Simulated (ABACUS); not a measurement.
## Band-structure run, with input and output: CuO (part 1 of 2)

System: CuO (4 atoms in the cell).
Method: Kohn-Sham DFT of a periodic cell, TPSS, SG15 ONCV 1.2 PBE, no spin polarisation (ABACUS 3.10.1).

The structure derives from an entry of the Crystallography Open Database. It belongs to a series of runs on one base structure; here: bands on the converged density.

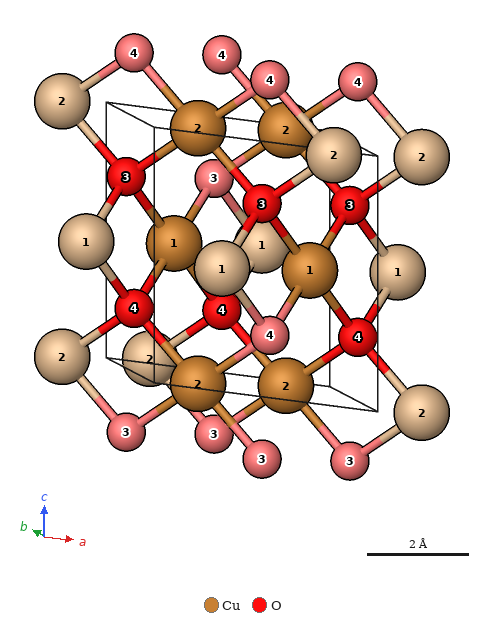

**Figure 1.** The input geometry (ball-and-stick view of the cell 2 times as large as that of the calculation, set on its symmetry axes, seen slightly off an axis; neighbours outside the cell are drawn fainter; atoms are numbered from 1 in the order of the input).

### Input
```
INPUT_PARAMETERS
suffix              CuO
calculation         nscf
basis_type          pw
pseudo_dir          ./
symmetry            -1
dft_functional      MGGA_X_TPSS+MGGA_C_TPSS
ecutwfc             106.0
pseudo_rcut         10
nspin               1
nbands              36
ks_solver           dav
smearing_method     fd
smearing_sigma      0.00367493
scf_thr             1e-08
scf_nmax            100
mixing_type         broyden
mixing_beta         0.7
mixing_tau          1
init_chg            file
pw_diag_thr         1e-07
out_band            1
kpar                4
```

### File STRU
```
ATOMIC_SPECIES
Cu 63.5460 Cu_ONCV_PBE-1.2.upf
O 15.9990 O_ONCV_PBE-1.2.upf

LATTICE_CONSTANT
1.8897261246

LATTICE_VECTORS
2.3418500000 -1.7113000000 0.0000000000
2.3418500000 1.7113000000 0.0000000000
-0.8500274268 0.0000000000 5.0578693947

ATOMIC_POSITIONS
Direct

Cu
0.0
2
0.5000000000 0.0000000000 0.5000000000 1 1 1
0.0000000000 0.5000000000 0.0000000000 1 1 1

O
0.0
2
0.4184000000 0.5816000000 0.7500000000 1 1 1
0.5816000000 0.4184000000 0.2500000000 1 1 1
```

### File KPT
```
K_POINTS
15
Line
0.00000000 0.00000000 0.00000000 10 // G
-0.50000000 -0.50000000 0.00000000 10 // Y
-0.52478477 -0.52478477 0.32750988 10 // F
-0.50000000 -0.50000000 0.50000000 10 // L
-0.63350759 -0.36649241 0.50000000 1 // I
-0.36649241 0.36649241 0.50000000 10 // I1
0.00000000 0.00000000 0.50000000 10 // Z
-0.47521523 -0.47521523 0.67249012 1 // F1
-0.50000000 -0.50000000 0.00000000 10 // Y
-0.61273163 -0.38726837 0.00000000 1 // X1
-0.38726837 0.38726837 0.00000000 10 // X
0.00000000 0.00000000 0.00000000 10 // G
-0.50000000 0.00000000 0.00000000 1 // N
-0.50000000 0.00000000 0.50000000 10 // M
0.00000000 0.00000000 0.00000000 1 // G
```

Launched with:
```bash
OMP_NUM_THREADS=1 mpirun -np 4 abacus > log
```

### Log
```
ABACUS v3.10.1

               Atomic-orbital Based Ab-initio Computation at UStc

 ------------------------------------------------------------------------------------

 READING GENERAL INFORMATION
                           global_out_dir = OUT.CuO/
                           global_in_card = INPUT
                               pseudo_dir = ./
                              orbital_dir =
                                    DSIZE = 4
                                    GSIZE = 1

 READING UNITCELL INFORMATION
                                    ntype = 2
                  lattice constant (Bohr) = 1.88973
              lattice constant (Angstrom) = 1

 READING ATOM TYPE 1
                               atom label = Cu
                      L=0, number of zeta = 1
                      L=1, number of zeta = 1
                      L=2, number of zeta = 1
             number of atom for this type = 2

 READING ATOM TYPE 2
                               atom label = O
                      L=0, number of zeta = 1
                      L=1, number of zeta = 1
                      L=2, number of zeta = 1
             number of atom for this type = 2

                        TOTAL ATOM NUMBER = 4
DIRECT COORDINATES
    atom                   x                   y                   z     mag                  vx                  vy                  vz
taud_Cu1            0.5000000000        0.0000000000        0.5000000000  0.0000        0.0000000000        0.0000000000        0.0000000000
taud_Cu2            0.0000000000        0.5000000000        0.0000000000  0.0000        0.0000000000        0.0000000000        0.0000000000
taud_O1            0.4184000000        0.5816000000        0.7500000000  0.0000        0.0000000000        0.0000000000        0.0000000000
taud_O2            0.5816000000        0.4184000000        0.2500000000  0.0000        0.0000000000        0.0000000000        0.0000000000

                          Volume (Bohr^3) = 273.577
                             Volume (A^3) = 40.5399

 Lattice vectors: (Cartesian coordinate: in unit of a_0)
             +2.34185             -1.7113                  +0
             +2.34185             +1.7113                  +0
            -0.850027                  +0            +5.05787
 Reciprocal vectors: (Cartesian coordinate: in unit of 2 pi/a_0)
            +0.213506           -0.292176           +0.035882
            +0.213506           +0.292176           +0.035882
                   -0                  -0           +0.197712
 The esolver type has been set to : ksdft_pw

                PAO radial cut off (Bohr) = 10

 Read in pseudopotential file is Cu_ONCV_PBE-1.2.upf
                     pseudopotential type = NC
          exchange-correlation functional = PBE
                 nonlocal core correction = 0
                        valence electrons = 19
                                     lmax = 2
                           number of zeta = 0
                     number of projectors = 6
                           L of projector = 0
                           L of projector = 0
                           L of projector = 1
                           L of projector = 1
                           L of projector = 2
                           L of projector = 2
 XC functional updated to : MGGA_X_TPSS+MGGA_C_TPSS
          exchange-correlation functional = MGGA_X_TPSS+MGGA_C_TPSS
                PAO radial cut off (Bohr) = 10

 Read in pseudopotential file is O_ONCV_PBE-1.2.upf
                     pseudopotential type = NC
          exchange-correlation functional = PBE
                 nonlocal core correction = 0
                        valence electrons = 6
                                     lmax = 1
                           number of zeta = 0
                     number of projectors = 4
                           L of projector = 0
                           L of projector = 0
                           L of projector = 1
                           L of projector = 1
 XC functional updated to : MGGA_X_TPSS+MGGA_C_TPSS
          exchange-correlation functional = MGGA_X_TPSS+MGGA_C_TPSS
     initial pseudo atomic orbital number = 0

 SETUP THE ELECTRONS NUMBER
            electron number of element Cu = 19
      total electron number of element Cu = 38
             electron number of element O = 6
       total electron number of element O = 12
            AUTOSET number of electrons:  = 50
                           occupied bands = 25
                                   NBANDS = 36
                                   NLOCAL = 36

%%%%%%%%%%%%%%%%%%%%%%%%%%%%%%%%%%%%%%%%%%%%%%%%%%%%%%%%%%%%%%%%%%%%%%%%%%%%%%%%%%%%%%%%%%%%%%%%%%%%%%%%%%
 Warning: the number of valence electrons in pseudopotential > 11 for Cu: [Ar] 3d10 4s1
 Pseudopotentials with additional electrons can yield (more) accurate outcomes, but may be less efficient.
 If you're confident that your chosen pseudopotential is appropriate, you can safely ignore this warning.
%%%%%%%%%%%%%%%%%%%%%%%%%%%%%%%%%%%%%%%%%%%%%%%%%%%%%%%%%%%%%%%%%%%%%%%%%%%%%%%%%%%%%%%%%%%%%%%%%%%%%%%%%%

 SETUP THE PLANE WAVE BASIS
 energy cutoff for charge/potential (unit:Ry) = 424
            fft grid for charge/potential = [ 36, 36, 64 ]
                        fft grid division = [ 1, 1, 1 ]
        big fft grid for charge/potential = [ 36, 36, 64 ]
                                     nbxx = 82944
                                     nrxx = 82944

 SETUP PLANE WAVES FOR CHARGE/POTENTIAL
                    number of plane waves = 40315
                         number of sticks = 953

 PARALLEL PW FOR CHARGE/POTENTIAL
     PROC   COLUMNS(POT)             PW
        1            953          40315
 --------------- sum -------------------
        1            953          40315
                            number of |g| = 10442
                                  max |g| = 38.353
                                  min |g| = 0

----------- Double Check Mixing Parameters Begin ------------
mixing_type: broyden
mixing_beta: 0.7
mixing_gg0: 1
mixing_gg0_min: 0.1
mixing_ndim: 8
----------- Double Check Mixing Parameters End ------------

 SETUP K-POINTS
                                    nspin = 1
                                   nkstot = 105
K-POINTS DIRECT COORDINATES
 KPOINTS    DIRECT_X    DIRECT_Y    DIRECT_Z  WEIGHT
       1  0.00000000  0.00000000  0.00000000  1.0000
       2 -0.05000000 -0.05000000  0.00000000  1.0000
       3 -0.10000000 -0.10000000  0.00000000  1.0000
       4 -0.15000000 -0.15000000  0.00000000  1.0000
       5 -0.20000000 -0.20000000  0.00000000  1.0000
       6 -0.25000000 -0.25000000  0.00000000  1.0000
       7 -0.30000000 -0.30000000  0.00000000  1.0000
       8 -0.35000000 -0.35000000  0.00000000  1.0000
       9 -0.40000000 -0.40000000  0.00000000  1.0000
      10 -0.45000000 -0.45000000  0.00000000  1.0000
      11 -0.50000000 -0.50000000  0.00000000  1.0000
      12 -0.50247848 -0.50247848  0.03275099  1.0000
      13 -0.50495695 -0.50495695  0.06550198  1.0000
      14 -0.50743543 -0.50743543  0.09825296  1.0000
      15 -0.50991391 -0.50991391  0.13100395  1.0000
      16 -0.51239239 -0.51239239  0.16375494  1.0000
      17 -0.51487086 -0.51487086  0.19650593  1.0000
      18 -0.51734934 -0.51734934  0.22925692  1.0000
      19 -0.51982782 -0.51982782  0.26200790  1.0000
      20 -0.52230629 -0.52230629  0.29475889  1.0000
      21 -0.52478477 -0.52478477  0.32750988  1.0000
      22 -0.52230629 -0.52230629  0.34475889  1.0000
      23 -0.51982782 -0.51982782  0.36200790  1.0000
      24 -0.51734934 -0.51734934  0.37925692  1.0000
      25 -0.51487086 -0.51487086  0.39650593  1.0000
      26 -0.51239239 -0.51239239  0.41375494  1.0000
      27 -0.50991391 -0.50991391  0.43100395  1.0000
      28 -0.50743543 -0.50743543  0.44825296  1.0000
      29 -0.50495695 -0.50495695  0.46550198  1.0000
      30 -0.50247848 -0.50247848  0.48275099  1.0000
[... 75 further k points ...]

           k-point number in this process = 27
       minimum distributed K point number = 26

[... K-POINTS CARTESIAN COORDINATES: 27 rows ...]

[... K-POINTS DIRECT COORDINATES: 27 rows ...]

 SETUP PLANE WAVES FOR WAVE FUNCTIONS
     energy cutoff for wavefunc (unit:Ry) = 106
              fft grid for wave functions = [ 36, 36, 64 ]
                    number of plane waves = 6239
                         number of sticks = 281

 PARALLEL PW FOR WAVE FUNCTIONS
     PROC   COLUMNS(POT)             PW
        1            281           6239
 --------------- sum -------------------
        1            281           6239

 SETUP NONLOCAL PSEUDOPOTENTIALS IN PLANE WAVE BASIS
 Cu non-local projectors:
 projector 1 L=0
 projector 2 L=0
 projector 3 L=1
 projector 4 L=1
 projector 5 L=2
 projector 6 L=2
 O non-local projectors:
 projector 1 L=0
 projector 2 L=0
 projector 3 L=1
 projector 4 L=1
      TOTAL NUMBER OF NONLOCAL PROJECTORS = 52

 Init Non-Local PseudoPotential table :
 Init Non-Local-Pseudopotential done.

                                     npwx = 5067

 -------------------------------------------
 NONSELF-CONSISTENT
 -------------------------------------------
                                 init_chg = file
 try to read charge from file
 Read in the charge density: OUT.CuO//CuO-CHARGE-DENSITY.restart
 try to read kinetic energy density from file
 Read in the kinetic energy density: OUT.CuO//CuO-TAU-DENSITY.restart

 PW ALGORITHM --------------- ION=   1  ELEC=   1--------------------------------

 k(1/105) Iter steps (avg)=14 threshold=1e-07
 k(2/105) Iter steps (avg)=14 threshold=1e-07
 k(3/105) Iter steps (avg)=12 threshold=1e-07
 k(4/105) Iter steps (avg)=13 threshold=1e-07
 k(5/105) Iter steps (avg)=12 threshold=1e-07
 k(6/105) Iter steps (avg)=12 threshold=1e-07
 k(7/105) Iter steps (avg)=14 threshold=1e-07

 k(8/105) Iter steps (avg)=17 threshold=1e-07

 k(9/105) Iter steps (avg)=13 threshold=1e-07

 k(10/105) Iter steps (avg)=16 threshold=1e-07
 k(11/105) Iter steps (avg)=17 threshold=1e-07
 k(12/105) Iter steps (avg)=17 threshold=1e-07
 k(13/105) Iter steps (avg)=17 threshold=1e-07
 k(14/105) Iter steps (avg)=17 threshold=1e-07
 k(15/105) Iter steps (avg)=19 threshold=1e-07
 k(16/105) Iter steps (avg)=17 threshold=1e-07
 k(17/105) Iter steps (avg)=16 threshold=1e-07
 k(18/105) Iter steps (avg)=15 threshold=1e-07
 k(19/105) Iter steps (avg)=13 threshold=1e-07
 k(20/105) Iter steps (avg)=14 threshold=1e-07
 k(21/105) Iter steps (avg)=13 threshold=1e-07
 k(22/105) Iter steps (avg)=12 threshold=1e-07
 k(23/105) Iter steps (avg)=13 threshold=1e-07
 k(24/105) Iter steps (avg)=13 threshold=1e-07
 k(25/105) Iter steps (avg)=12 threshold=1e-07
 k(26/105) Iter steps (avg)=13 threshold=1e-07
 k(27/105) Iter steps (avg)=13 threshold=1e-07
[... levels at 27 k points of this process ...]

 Density error is 0.00000000000
                          Error Threshold = 1.00000000000e-07
```

The ABACUS run behind this: 4 atoms in its input, one SCF iteration.
